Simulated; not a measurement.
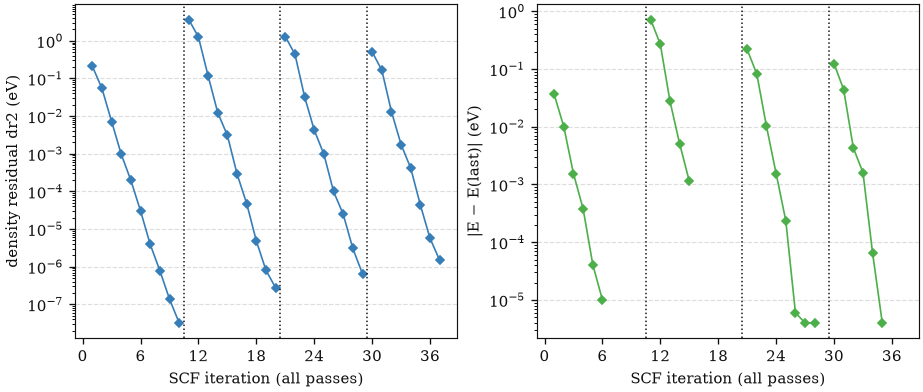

The plot shows the SCF iterations of a calculation: density residual dr2, distance of the Harris–Foulkes energy from its last value in each pass. Each stretch between dotted lines is the SCF of one geometry step of a relaxation. Energy differences below 3 × 10⁻⁶ eV aren't drawn. The starting density is a sum of atomic densities corrected by a trained network.

Program: an electronic-structure code.

```
crystal:
  lattice:
    - [-2.3748107452, 2.2946440302, 3.2243962461]
    - [-2.3268417644, -2.2251399986, 3.2086936343]
    - [4.6441242205, -0.0264339301, 6.391142248]
  atoms:
    - { symbol: Hf, position: [0.9253224388, 0.8506851851, 0.3414038345] }
    - { symbol: Hf, position: [0.3812037849, 0.34204541, 0.8993655394] }
    - { symbol: Hf, position: [0.5789270642, 0.6759246632, 0.1256668595] }
    - { symbol: Hf, position: [0.1205339075, 0.1712302723, 0.6216905949] }
    - { symbol: Be, position: [0.0482856246, 0.0404280742, -0.0164966075] }
    - { symbol: Be, position: [0.5447187356, 0.3705078916, 0.5107004276] }
    - { symbol: C, position: [0.2106854393, 0.2368246723, 0.2645826936] }
    - { symbol: C, position: [0.766408445, 0.7683278236, 0.7809579756] }
    - { symbol: "N", position: [0.3109570925, 0.395149662, 0.3400555897] }
    - { symbol: "N", position: [0.8908915114, 0.8093595403, 0.8732997204] }
    - { symbol: "N", position: [0.0854638058, 0.1626015677, 0.1105461214] }
    - { symbol: "N", position: [0.6366021502, 0.6769152377, 0.6482272509] }
basis:
  ecutwfc: 420
kpoints:
  mp_grid: { grid: [6, 6, 4] }
hamiltonian:
  xc: pbe
scf:
  occupations: { method: gaussian, width: 0.2 }
  lower_state_search: "off"
output:
  forces: true
  stress: true
  eigenvalues: true
relax:
  adjacent_minimum: "off"
  f_tol: 0.025
  max_steps: 60
  cell: { stress_tol: 0.25 }
```

Command:
```bash
dft run input.yaml --threads 1 --pin off --max-ram 2560MiB --backend cpu --events-out ev --progress --plain --runs-dir out
```

Was self-consistency reached?

Answer. It did not finish: the time limit cut it off after 37 iterations in all. There are 4 passes, of 10, 10, 9 and 8 iterations. In pass 4, the residual is still falling at the last step (down to 1.5 × 10⁻⁶).

Cost: the PBE cell relaxation behind this (12 atoms in its input) was stopped at its time limit after 6.9 min of wall time on one thread of Intel Xeon Platinum 8488C (Sapphire Rapids), with a peak memory of 0.89 GiB. The host was shared with other jobs. The program was a development build.
